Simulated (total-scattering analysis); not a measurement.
# Neighbours and bond angles in liquid Au

Liquid Au at 1620 K, in a periodic box of 2400 atoms; classical molecular dynamics, EAM universal-3 functions (Foiles, Baskes and Daw, Phys. Rev. B 33, 7983 (1986)). The density is 17.06 g/cm³. All curves are averages over 8.4 ps. How it was made: 2400 atoms placed at random at 17.3 g/cm³, melted at 1800 K for 8 ps, cooled at 200 K/ps.

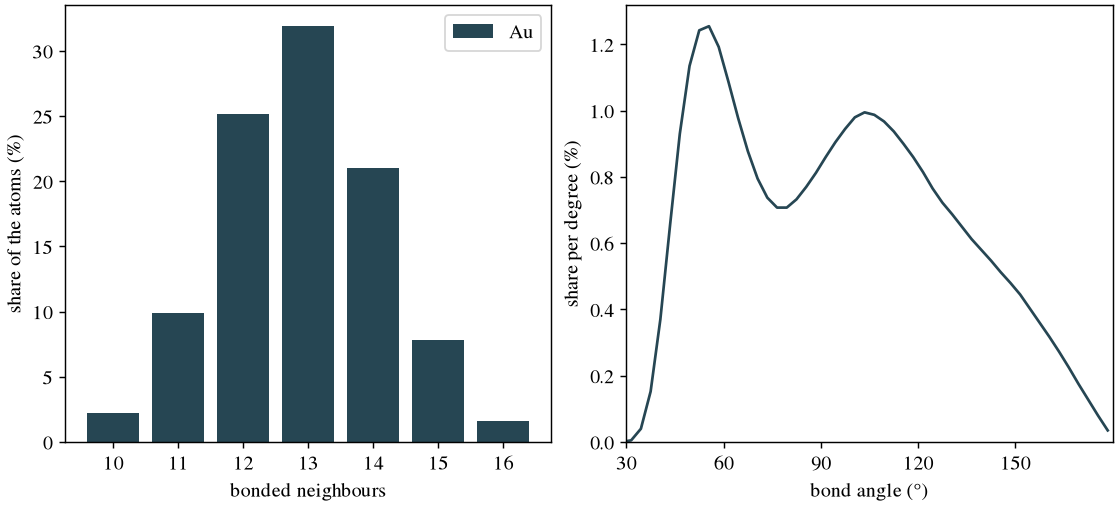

Two atoms count as bonded up to 3.96 Å for Au–Au, the first minimum of their pair function. 32 % of the Au atoms have 13 neighbours (12.90 on average). The angles between two bonds at an atom cluster around 54° and 104°. An angle near 60° belongs to three atoms that are all neighbours of one another, as in dense packings.

Unless a measurement is named, the values are calculated.

The run (LAMMPS, dynamics of 12082 steps in all, Au, 2400 atoms) took 31 s on 1 thread of Arm Neoverse V1, shared host.
